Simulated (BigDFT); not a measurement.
System: Si.

```xyz
8
Lattice="3.8493 -3.8493 0.0000 3.8493 3.8493 0.0000 0.0000 0.0000 5.4437" Properties=species:S:1:pos:R:3 pbc="T T T"
Si    1.9246    0.0000    1.3609
Si    5.7739    0.0000    1.3609
Si    3.8493   -1.9246    4.0828
Si    3.8493    1.9246    4.0828
Si    0.0000    0.0000    0.0000
Si    3.8493    0.0000    0.0000
Si    1.9246   -1.9246    2.7219
Si    1.9246    1.9246    2.7219
```

Space group Fd-3m; a structure from a database of computed crystals, not necessarily the ambient phase.

Theory: BigDFT, BigDFT Kohn-Sham DFT of a periodic cell, PBEsol, GTH-PBE.

Question: What will maps of the valence pseudo-density show?

Answer: Si–Si (2.36 Å): the density is about 0.57 e/Å³ at the midpoint.

Question: Metal or insulator at this level of theory?

Answer: It is gapped, with a Kohn–Sham gap of 0.45 eV on the k-point mesh, an upper bound to the gap of this method.

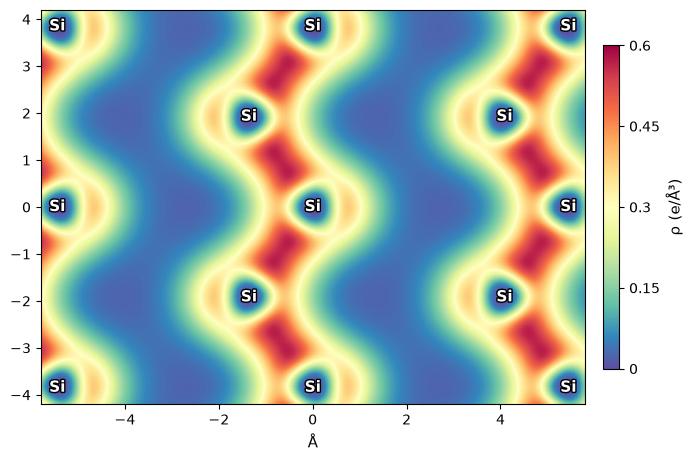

Computed valence pseudo-density on the (101̄) plane of the conventional cell. 

Core electrons are replaced by pseudopotentials, and the valence fields are smoothed inside the atomic spheres.

Run time: the PBEsol single point behind this took 3.4 min (wall time) on one thread of AMD EPYC 9R45 (Zen 5). Launch command: `OMP_NUM_THREADS=1 bigdft`. The host was shared, so the time is rough.
